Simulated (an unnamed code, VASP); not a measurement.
**Cross-check of Bi2Te3 (Tellurobismuthite) between VASP and the unnamed code**

Wanted: the spread between two codes on one cell, functional and k mesh. The cell comes out of the VASP series on this material, whose earlier steps may have relaxed, scaled or displaced it; both programs get it as it stands.

Main program and level: unnamed code; plane waves, with VASP 6.6.1 beside it; band structure at PBE and single point at PBE.

## (1) The structure

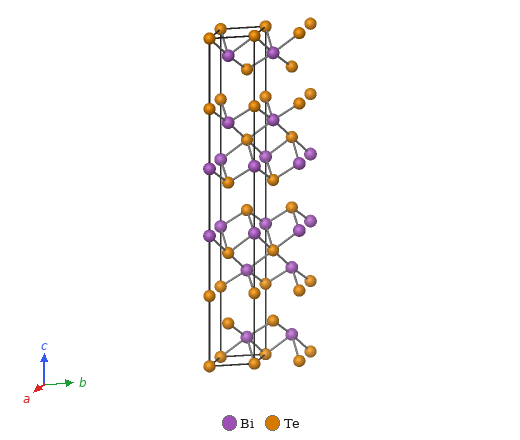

The cell as given, slightly off an axis (bismuth purple, tellurium orange). 1×2×1 cells are drawn. This picture shows the conventional cell, with its axes. Bonds to atoms that aren't drawn are left out. Some periodic images of atoms are drawn too.

Coordinates:

```cif
data_structure
_symmetry_space_group_name_H-M 'P 1'
_symmetry_Int_Tables_number 1
_cell_length_a 10.9176
_cell_length_b 10.9176
_cell_length_c 10.9176
_cell_angle_alpha 23.482
_cell_angle_beta 23.482
_cell_angle_gamma 23.482
_cell_volume 181.43
loop_
_atom_site_label
_atom_site_type_symbol
_atom_site_fract_x
_atom_site_fract_y
_atom_site_fract_z
_atom_site_occupancy
Bi1 Bi 0.39774 0.39774 0.39774 1
Bi2 Bi 0.60226 0.60226 0.60226 1
Te3 Te 0.00000 0.00000 0.00000 1
Te4 Te 0.21466 0.21466 0.21466 1
Te5 Te 0.78534 0.78534 0.78534 1
```

## (2) the unnamed code: band structure, PBE

The unnamed code runs on its default PAW (the set named soft_2) files.

The same path points are solved in both programs, so levels can be compared one by one.

The input, input.yaml:

```yaml
crystal:
  lattice:
    - [2.2215988708, 1.282640706, 10.6119677477]
    - [-2.2215988708, 1.282640706, 10.6119677477]
    - [0.0, -2.5652814122, 10.6119677477]
  atoms:
    - { symbol: Bi, position: [0.3977415864, 0.3977415864, 0.3977415864] }
    - { symbol: Bi, position: [0.6022584136, 0.6022584136, 0.6022584136] }
    - { symbol: Te, position: [0.0, 0.0, 0.0] }
    - { symbol: Te, position: [0.2146622156, 0.2146622156, 0.2146622156] }
    - { symbol: Te, position: [0.7853377844, 0.7853377844, 0.7853377844] }
hamiltonian:
  xc: pbe
  pseudopotentials: { kind: paw }
kpoints:
  mp_grid: { grid: [5, 5, 5] }
  band_path:
    path:
      - [0.0, 0.0, 0.0]
      - [0.13333, 0.0, 0.0]
      - [0.3, 0.0, 0.0]
      - [0.46667, 0.0, 0.0]
      - [0.5, 0.03528, -0.03528]
      - [0.5, 0.09408, -0.09408]
      - [0.5, 0.15289, -0.15289]
      - [0.78045, 0.5, 0.21955]
      - [0.67258, 0.5, 0.32742]
      - [0.56472, 0.5, 0.43528]
      - [0.46667, 0.46667, 0.46667]
      - [0.3, 0.3, 0.3]
      - [0.13333, 0.13333, 0.13333]
      - [0.0, 0.0, 0.0]
      - [0.11273, 0.0, -0.11273]
      - [0.20292, 0.0, -0.20292]
      - [0.31566, 0.0, -0.31566]
      - [0.62944, 0.37056, 0.0]
      - [0.57551, 0.42449, 0.0]
      - [0.52157, 0.47843, 0.0]
      - [0.52157, 0.52157, 0.02352]
      - [0.57551, 0.57551, 0.08232]
      - [0.62944, 0.62944, 0.14112]
      - [0.65101, 0.65101, 0.19798]
      - [0.59708, 0.59708, 0.30584]
      - [0.54315, 0.54315, 0.41371]
      - [0.5, 0.0, 0.0]
      - [0.60786, 0.11273, 0.11273]
      - [0.71573, 0.22547, 0.22547]
      - [0.82359, 0.3382, 0.3382]
    npoints: 1
scf:
  occupations: { method: gaussian, width: 0.05 }
  n_extra_bands: 8
output:
  forces: true
  stress: true
  eigenvalues: true
```

The run is started by

```
dft run input.yaml --threads 2 --pin off --max-ram 4608MiB --backend cpu --events-out ev --progress --plain --runs-dir out
```

Numbers of over 12 decimals in the logs are rounded to 6 here.

The log of the run:

```text
basis.fft_grid_basis auto: the FFT boxes are laid along the combinations [[1, 0, -1], [0, 1, -1], [0, 0, 1]] of the cell's own vectors, 4.443, 4.443 and 10.918 Å long. The dense box has 30×30×75 points. Along the cell's own vectors, as sized, it would have 75×75×75, 6.25 times as many. Of the 12 symmetry operations that the crystal satisfies within crystal.symmetry.tolerance (time reversal apart; of a slab, those tha [...]
scf.n_extra_bands = 8 over 39 filled bands (N_el = 78.0): the run solves 47 bands
Engine: dft, aarch64-unknown-linux-gnu
Pseudopotentials: kind: paw
Pseudopotential: Bi, paw, valence charge 15, recommended cutoff 420 eV (normal), Bi.paw
Pseudopotential: Te, paw, valence charge 16, recommended cutoff 420 eV (normal), Te.paw
Functional definition: PBE
  parameter kappa = 0.804
  parameter beta = 0.066725
  exchange = pbe_x(kappa = kappa, mu = beta*pi^2/3)
  correlation = pbe_c(beta = beta)
Crystal: 5 atoms, lattice volume = 181.434 Å³
Basis set: ecut = 420 eV, 3587 PW (Γ), FFT grids on a1−a3, a2−a3, a3, exchange–correlation on 60×60×150 points (8 copies of the dense FFT grid, shifted against one another)
Bands: 47, of which v1, the nominal top of the filled ones, is band 39 counted from 1 (38 counted from 0)
Symmetry: 12 space group operations
Space group: R-3m (ITA 166), of the structure as read, at distance tolerance 5.7e-5 Å
k-points: 19 of 125
Non-local potential: Bi, projectors of the file, l = 0: 2, l = 1: 2, l = 2: 2, l = 3: 2
Non-local potential: Te, projectors of the file, l = 0: 2, l = 1: 2, l = 2: 2, l = 3: 2
PAW form: soft (Blöchl's): semilocal exchange-correlation on the pseudo side does not see the compensation charge
PAW one-centre angular grid: Bi, 590 points (default); XC on 64 Gauss nodes
PAW one-centre angular grid: Te, 590 points (default); XC on 64 Gauss nodes
Initial density: superposition of atomic densities (neutral atoms: chi_scale 0, normalization atom), corrected by the library's trained network
Initial wavefunctions: pseudopotential atomic-orbital guess
Functional: x = pbe(κ = 0.804, μ = 0.219515), c = pbe(β = 0.066725)
SCF iter   1: F=—  HF=-45734.180412 eV  |F-HF|=—  |Δ(HF+E_count)|=         —  Δρ=1.17e-3  dr2=4.51e-3  ethr=1.77e-3  ⟨swp⟩=9.1  Hψ=3853  notcnv=0  defer=2
preconditioner: auto → Resta (q_TF=auto, 2.370 Å⁻¹)  ε∞=4.1  [insulator: Δε(μ)=0.495 eV  Ē_g=8.255 eV  σ=0.050 eV  W_gap=1.00  n_scr=44 (ndim 8)  ℏωp=14.6 eV  f_vac=0.033  D(μ)=0.00/eV (n_scr^D=0)  ε∞_Penn≈4.1]
SCF iter   2: F=—  HF=-45734.176826 eV  |F-HF|=—  |Δ(HF+E_count)|=   3.59e-3  Δρ=5.70e-4  dr2=1.23e-3  ethr=5.78e-6  ⟨swp⟩=2.5  Hψ=1828  notcnv=0  defer=12
SCF iter   3: F=—  HF=-45734.176921 eV  |F-HF|=—  |Δ(HF+E_count)|=   9.44e-5  Δρ=3.19e-4  dr2=2.48e-4  ethr=1.58e-6  ⟨swp⟩=2.8  Hψ=1305  notcnv=0  defer=12
SCF iter   4: F=—  HF=-45734.177060 eV  |F-HF|=—  |Δ(HF+E_count)|=   1.40e-4  Δρ=1.24e-4  dr2=3.42e-5  ethr=3.19e-7  ⟨swp⟩=2.3  Hψ=1218  notcnv=0  defer=12
SCF iter   5: F=—  HF=-45734.177226 eV  |F-HF|=—  |Δ(HF+E_count)|=   1.66e-4  Δρ=5.17e-5  dr2=6.25e-6  ethr=4.38e-8  ⟨swp⟩=2.0  Hψ=1120  notcnv=0  defer=12
SCF iter   6: F=—  HF=-45734.177232 eV  |F-HF|=—  |Δ(HF+E_count)|=   6.01e-6  Δρ=1.06e-5  dr2=3.09e-7  ethr=8.01e-9  ⟨swp⟩=2.9  Hψ=1571  notcnv=0  defer=12
SCF iter   7: F=-45734.177233 eV  HF=-45734.177233 eV  |F-HF|=8.46e-9  |Δ(HF+E_count)|=   4.77e-7  Δρ=2.41e-6  dr2=1.44e-8  ethr=1.28e-10  ⟨swp⟩=11.0  Hψ=4230  notcnv=0
SCF 1 converged in 7 iterations: F = -45734.177233 eV  dr2 = 1.44e-8
  greatest PAW one-centre occupation: 0.998 electrons in one spin orbital (limit 2), on the Te atom at site 4 (counted from 0), in its partial waves of l = 2
NSCF: frozen V_eff on 30 k-points
SCF converged after 7 iterations
Free energy (F): -45734.177233 eV
Harris-Foulkes:  -45734.177233 eV  (|F-HF|=8.46e-9)
Internal energy: -45734.177233 eV  (E = F + TS)
E sigma→0 (E₀):  -45734.177233 eV
Fermi energy:    8.323193 eV
--- Per-component energies (eV) ---
  E_band       = -1061.989054
  E_kinetic    = 1141.640570
  E_local      = -7361.187638  (includes V_loc(G=0)·N_el)
  E_nonlocal   = 191.622747
  E_hartree    = 3638.841279
  E_xc         = -675.029318
  E_vxc        = -599.897621  (∫ρ·V_xc dr)
  E_paw        = -35312.645424  (= ΣΔE_a)
  E_vpaw       = -1711.848871  (= ΣTr[D̂ρ^β])
  E_aug_tail   = -0.001397  (compensation charges beyond the density's cutoff)
  E_ewald      = -7357.418051
  E_smearing   = -0.000000  (= −TS)
  E_closure    = -0.000000  (closes the sum)
  Σ components = -45734.177233   (vs F -45734.177233, Δ=0.00e0)
--- Forces (eV/Å), atoms counted from 1 ---
  atom   1  Bi     0.00000000    -0.00000000     0.00197628
  atom   2  Bi     0.00000000     0.00000000    -0.00197628
  atom   3  Te     0.00000000     0.00000000    -0.00000000
  atom   4  Te     0.00000000    -0.00000000     0.01951345
  atom   5  Te     0.00000000     0.00000000    -0.01951345
  max |Σ_I F_I| component: 3.47e-18 eV/Å
--- Stress (GPa, compression-positive) ---
        0.030155       0.000000       0.000000
        0.000000       0.030155       0.000000
        0.000000       0.000000       0.023174
  P = ⅓ Tr σ = 0.0278 GPa (0.278 kbar)
--- Band table (eV; the first three rows and the last of 19) ---
  k-point 0: bands = [... 35 lower, 6.7545, 7.4446, 7.4446, 8.0790, 8.5674, 9.1129, 9.1129, 10.1209, ... 4 higher]
  k-point 1: bands = [... 35 lower, 6.8402, 7.2656, 7.3815, 7.7237, 9.3229, 9.6621, 9.7989, 10.4743, ... 4 higher]
  k-point 2: bands = [... 35 lower, 5.7533, 6.6262, 7.3673, 7.5767, 9.0370, 9.6749, 10.4307, 11.0391, ... 4 higher]
  k-point 18: bands = [... 35 lower, 6.3756, 7.0739, 7.5169, 7.9190, 9.0138, 9.5004, 10.2504, 10.6565, ... 4 higher]
```

The job ended after 9 s (2 threads of Arm Neoverse V1, shared host; peak memory 0.49 GiB).

## (3) VASP: band structure, PBE

The same cell, functional, mesh and smearing now go to VASP, with its own data sets and cutoff.

Lines of VASP's logs that name or quote its potential files are left out.

The input, INCAR:

```
SYSTEM = Bi2Te3
PREC = Accurate
ENCUT = 400
EDIFF = 1E-06
NELM = 100
ISMEAR = 0
SIGMA = 0.05
LREAL = .FALSE.
ALGO = Normal
GGA = PE
NBANDS = 39
LORBIT = 11
LWAVE = .FALSE.
LCHARG = .FALSE.
KPAR = 4
```

The input, POSCAR:

```
Bi2Te3
1.0
    2.2215988708      1.2826407060     10.6119677477
   -2.2215988708      1.2826407060     10.6119677477
    0.0000000000     -2.5652814122     10.6119677477
Bi Te
2 3
Direct
    0.3977415864      0.3977415864      0.3977415864
    0.6022584136      0.6022584136      0.6022584136
    0.0000000000      0.0000000000      0.0000000000
    0.2146622156      0.2146622156      0.2146622156
    0.7853377844      0.7853377844      0.7853377844
```

The input, KPOINTS:

```
Automatic mesh
0
Gamma
5 5 5
0 0 0
```

The input, KPOINTS_OPT:

```
Line mode
16
Line-mode
Reciprocal
  0.00000000   0.00000000   0.00000000 GAMMA
  0.50000000   0.00000000   0.00000000 L

  0.50000000   0.00000000   0.00000000 L
  0.50000000   0.17640595  -0.17640595 B1

  0.82359405   0.50000000   0.17640595 B
  0.50000000   0.50000000   0.50000000 Z

  0.50000000   0.50000000   0.50000000 Z
  0.00000000   0.00000000   0.00000000 GAMMA

  0.00000000   0.00000000   0.00000000 GAMMA
  0.33820297   0.00000000  -0.33820297 X

  0.66179703   0.33820297   0.00000000 Q
  0.50000000   0.50000000   0.00000000 F

  0.50000000   0.50000000   0.00000000 F
  0.66179703   0.66179703   0.17640595 P1

  0.66179703   0.66179703   0.17640595 P1
  0.50000000   0.50000000   0.50000000 Z

  0.50000000   0.00000000   0.00000000 L
  0.82359405   0.33820297   0.33820297 P
```

Potentials, in the order of the species: Bi_d and Te (PBE family, release 64).

The run is started by

```
mpirun -np 4 vasp_std
```

The log of the run:

```text
[banner, memory and clock lines left out]
running    4 mpi-ranks, on    1 nodes
 distrk:  each k-point on    1 cores,    4 groups
 distr:  one band on    1 cores,    1 groups

 POSCAR found type information on POSCAR BiTe
 POSCAR found :  2 types and       5 ions
 LDA part: xc-table for (Slater+PW92), standard interpolation
 POSCAR, INCAR and KPOINTS ok, starting setup
 FFT: planning ... GRIDC
 FFT: planning ... GRID_SOFT
 FFT: planning ... GRID
 WAVECAR not read
 entering main loop
       N       E                     dE             d eps       ncg     rms          rms(c)
DAV:   1     0.389803908395E+03    0.38980E+03   -0.18227E+04  1482   0.959E+02
DAV:   2     0.231574340467E+02   -0.36665E+03   -0.34683E+03  1543   0.282E+02
DAV:   3    -0.170592213807E+02   -0.40217E+02   -0.39184E+02  1860   0.110E+02
DAV:   4    -0.186444705903E+02   -0.15852E+01   -0.15808E+01  1749   0.246E+01
DAV:   5    -0.187284303453E+02   -0.83960E-01   -0.83955E-01  2169   0.520E+00    0.651E+00
DAV:   6    -0.183890935266E+02    0.33934E+00   -0.32950E-01  2024   0.414E+00    0.477E+00
DAV:   7    -0.183962760593E+02   -0.71825E-02   -0.20139E-01  1856   0.161E+00    0.157E+00
DAV:   8    -0.184001330491E+02   -0.38570E-02   -0.26878E-02  1735   0.738E-01    0.583E-01
DAV:   9    -0.184003370150E+02   -0.20397E-03   -0.15380E-03  1950   0.262E-01    0.292E-01
DAV:  10    -0.184006639313E+02   -0.32692E-03   -0.80085E-04  1840   0.106E-01    0.527E-02
DAV:  11    -0.184006968358E+02   -0.32904E-04   -0.42449E-05  1883   0.325E-02    0.272E-02
DAV:  12    -0.184007049458E+02   -0.81100E-05   -0.12899E-05  1577   0.138E-02    0.848E-03
DAV:  13    -0.184007067474E+02   -0.18016E-05   -0.20618E-06  1555   0.873E-03    0.351E-03
DAV:  14    -0.184007066161E+02    0.13128E-06   -0.22369E-07  1196   0.260E-03
   1 F= -.18400707E+02 E0= -.18400707E+02  d E =-.540498E-13
 Start KPOINTS_OPT (optional k-point list driver)
k-point batch [1-19\144]
       N       E                     dE             ncg
DAV:   1     0.112615121657E+04   -0.11181E+05     1490
DAV:   2    -0.585969561105E+04   -0.69858E+04     1560
DAV:   3    -0.662660649499E+04   -0.76691E+03     1839
DAV:   4    -0.665666779574E+04   -0.30061E+02     1765
DAV:   5    -0.665818095655E+04   -0.15132E+01     2188
DAV:   6    -0.665820214103E+04   -0.21184E-01     1981
DAV:   7    -0.665820278927E+04   -0.64824E-03     2212
DAV:   8    -0.665820279751E+04   -0.82348E-05     1725
DAV:   9    -0.665820279784E+04   -0.32781E-06     1093
[...]
k-point batch [134-144\144]
       N       E                     dE             ncg
DAV:   1     0.695474545158E+04   -0.11978E+05      866
DAV:   2     0.290413350971E+04   -0.40506E+04      898
DAV:   3     0.247984862252E+04   -0.42428E+03     1065
DAV:   4     0.246398316311E+04   -0.15865E+02     1012
DAV:   5     0.246308327368E+04   -0.89989E+00     1279
DAV:   6     0.246307122697E+04   -0.12047E-01     1117
DAV:   7     0.246307088859E+04   -0.33838E-03     1287
DAV:   8     0.246307088336E+04   -0.52269E-05     1029
DAV:   9     0.246307088320E+04   -0.15822E-06      639
```

Parts of OUTCAR (step 3):

```text
ion  position               nearest neighbor table
   1  0.398  0.398  0.398-   5 3.09   5 3.09   5 3.09   3 3.28   3 3.28   3 3.28
   2  0.602  0.602  0.602-   4 3.09   4 3.09   4 3.09   3 3.28   3 3.28   3 3.28
   3  0.000  0.000  0.000-   2 3.28   1 3.28   2 3.28   2 3.28   1 3.28   1 3.28
   4  0.215  0.215  0.215-   2 3.09   2 3.09   2 3.09
   5  0.785  0.785  0.785-   1 3.09   1 3.09   1 3.09

  LATTYP: Found a trigonal (rhomboedric) cell.
 ALAT       =    10.9176246593
 COS(alpha) =     0.9171857699

 Subroutine GETGRP returns: Found 12 space group operations
 (whereof 12 operations were pure point group operations)

The static configuration has the point symmetry D_3d.

 Found     19 irreducible k-points:

   k-points           NKPTS =     19   k-points in BZ     NKDIM =     19   number of bands    NBANDS=     39

   dimension x,y,z NGX =    72 NGY =   72 NGZ =   72
   dimension x,y,z NGXF=   144 NGYF=  144 NGZF=  144

   ENCUT  =  400.0 eV  29.40 Ry    5.42 a.u.  17.80 17.80 17.80*2*pi/ulx,y,z

   NELECT =      48.0000    total number of electrons

 k-points in reciprocal lattice and weights: Automatic mesh
   0.00000000  0.00000000  0.00000000       0.008
   0.20000000  0.00000000  0.00000000       0.048
   0.40000000 -0.00000000  0.00000000       0.048
   0.20000000  0.20000000  0.00000000       0.048
   0.40000000  0.20000000  0.00000000       0.096
  -0.40000000  0.20000000  0.00000000       0.096
  -0.20000000  0.20000000  0.00000000       0.048
   0.40000000  0.40000000  0.00000000       0.048
  -0.40000000  0.40000000  0.00000000       0.048
[...]
0.40000000  0.40000000  0.40000000       0.016
  -0.40000000  0.40000000  0.40000000       0.048

 average (electrostatic) potential at core
       1-105.9792       2-105.9792       3 -88.7076       4 -88.8783       5 -88.8783

 E-fermi :   5.4251

 k-point     1 :       0.0000    0.0000    0.0000
  band No.  band energies     occupation
    ...
     20       3.8591      2.00000
     21       3.8591      2.00000
     22       4.5514      2.00000
     23       4.5514      2.00000
     24       5.1879      2.00000
     25       5.6668      0.00000
     26       6.2183      0.00000
     27       6.2183      0.00000
     28       7.2191      0.00000
     29       7.4187      0.00000
    ...

 k-point     2 :       0.2000    0.0000    0.0000
  band No.  band energies     occupation
    ...
     20       3.5260      2.00000
     21       3.9470      2.00000
     22       4.3769      2.00000
     23       4.4893      2.00000
     24       4.8294      2.00000
     25       6.4247      0.00000
     26       6.7588      0.00000
     27       6.9051      0.00000
     28       7.5774      0.00000
     29       7.6669      0.00000
    ...

 k-point     3 :       0.4000   -0.0000    0.0000
  band No.  band energies     occupation
    ...
     20       2.7633      2.00000
     21       2.8570      2.00000
     22       3.7346      2.00000
     23       4.4743      2.00000
     24       4.6842      2.00000
     25       6.1358      0.00000
     26       6.7832      0.00000
     27       7.5358      0.00000
     28       8.1384      0.00000
     29       8.6713      0.00000
    ...

  Total       -0.0094650     -0.0094650     -0.0073103      0.0000000      0.0000000      0.0000000
  in kB       -0.0835818     -0.0835818     -0.0645546      0.0000000      0.0000000      0.0000000
  external PRESSURE =      -0.0772394 kB  Pullay stress =       0.0000000 kB

  energy-cutoff  :      400.00
  volume of cell :      181.43
      direct lattice vectors                 reciprocal lattice vectors
     2.221598871  1.282640706 10.611967748     0.225063132  0.129940260  0.031411077
    -2.221598871  1.282640706 10.611967748    -0.225063132  0.129940260  0.031411077
     0.000000000 -2.565281412 10.611967748     0.000000000 -0.259880520  0.031411077

 POSITION                                       TOTAL-FORCE (eV/Angst)
 -----------------------------------------------------------------------------------
      0.00000     -0.00000     12.66246         0.000000      0.000000     -0.008855
      0.00000     -0.00000     19.17344         0.000000     -0.000000      0.008855
      0.00000      0.00000      0.00000         0.000000      0.000000     -0.000000
      0.00000     -0.00000      6.83397         0.000000     -0.000000      0.008193
      0.00000     -0.00000     25.00194         0.000000      0.000000     -0.008193
 -----------------------------------------------------------------------------------
    total drift:                               -0.000000      0.000000      0.000000

  FREE ENERGIE OF THE ION-ELECTRON SYSTEM (eV)
  ---------------------------------------------------
  free  energy   TOTEN  =       -18.4007066161 eV

  energy  without entropy=      -18.4007066161  energy(sigma->0) =      -18.40070662

 total charge
# of ion       s       p       d       tot
------------------------------------------
    1        1.601   1.108   9.943  12.651
    2        1.601   1.108   9.943  12.651
    3        1.382   1.971   0.020   3.373
    4        1.401   1.915   0.019   3.335
    5        1.401   1.915   0.019   3.335
--------------------------------------------------
tot          7.385   8.016  19.944  35.345

[... 3 further parts left out ...]
```

The run ends at a pressure of -0.01 GPa, with forces up to 0.0089 eV/Å.

(Continued in part 2 of 2.)

[Lines on the potential files, build, host, timing and source positions are cut from VASP's logs without a mark.]

[Logs are printed without paths, hosts, clocks, repeated set-up lines and the standing remarks that a program may print on its own settings, such as how far it seeks lower states.]

[Hosts, paths, dates, database ids (printed as entryN), source tags and the programs' standing remarks are cut or masked in the printed files.]
